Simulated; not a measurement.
**NaF: density, localisation and related maps**

The calculation's input:

```
crystal:
  lattice:
    - [0.0, 2.32, 2.32]
    - [2.32, 0.0, 2.32]
    - [2.32, 2.32, 0.0]
  atoms:
    - { symbol: Na, position: [0.0, 0.0, 0.0] }
    - { symbol: F, position: [0.5, 0.5, 0.5] }
kpoints:
  mp_grid: { grid: [14, 14, 14] }
scf:
  occupations: { method: fermi_dirac, width: 0.08 }
hamiltonian:
  xc: lda
  pseudopotentials: { kind: paw }
relax:
  f_tol: 0.002
  max_steps: 80
  cell: {}
output:
  forces: true
  stress: true
  write_density: true
  write_potential: true
  elf: true
  volumetric_format: npy
```

Command:

```sh
dft run input.yaml --threads 1 --pin off --max-ram 3072MiB --backend cpu --events-out ev --progress --plain --runs-dir out
```

Below, planes, directions and counts refer to the conventional cell (a = 4.50 Å, b = 4.50 Å, c = 4.50 Å, α = 90.00°, β = 90.00°, γ = 90.00°).

The fields are those of the run's last geometry, not of the input's.

Space group Fm-3m.

The calculation used DFT, LDA, PAW with the program's default frozen-core files, scalar-relativistic; relaxation of cell and atoms.

The density is the valence pseudo-density of a PAW calculation; it isn't the true density close to the nuclei.

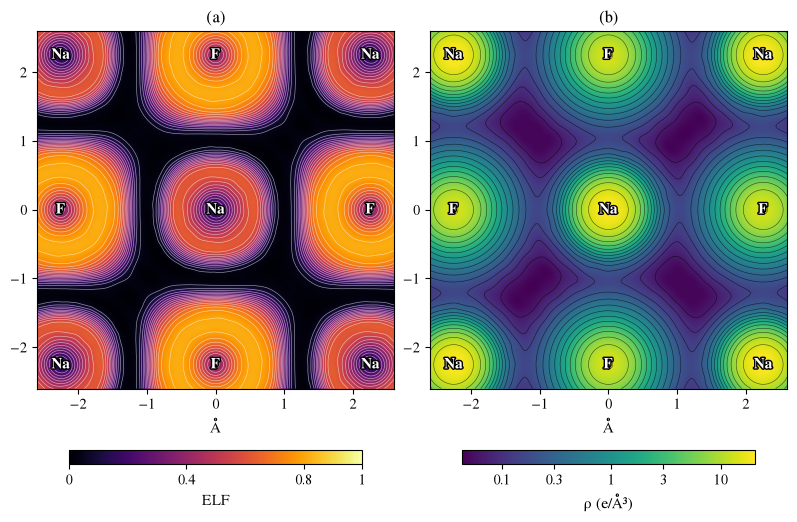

Figure 1. (a) ELF; (b) valence charge density (pseudo) on the (010) plane of the conventional cell.

Q: What do the fields say about this system?

A: The section cuts through Na and F sites.
Na–F (2.25 Å): ρ at the midpoint is about 0.18 e/Å³; the ELF is about 0.05 at the midpoint; an ionic contact with no shared pair.
Between the atoms the lowest density in this plane is 0.04 e/Å³.
The features right at Na lie inside the PAW spheres, where the map follows smoothed inner orbitals and isn't to be read closely.

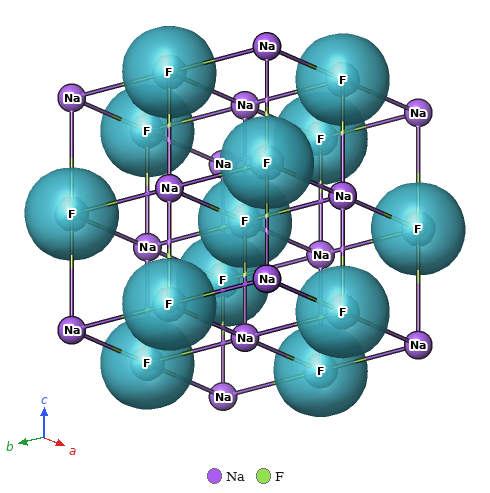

Figure 2. Isosurface of the electron localisation function at 0.7 (cyan), seen at an oblique angle. Core shells and regions of very low density are left out. Sticks mark near contacts.

Q: Where are the electrons localised?

A: At this value the surface marks out four regions wrapped around F (the valence shell of each), counted in one cell of 8 atoms. Regions shared between cells count once.

Q: Does the calculation give a band gap?

A: It is gapped, with a Kohn–Sham gap of 6.5 eV on the k-point mesh, an upper bound to the gap of this method.

Timing: the LDA relaxation behind this (2 atoms in its input) needed 9.2 s (wall time) on one thread of Arm Neoverse V2, with a peak memory of 0.3 GiB. The host was shared, so the time is rough. The program was a development build.
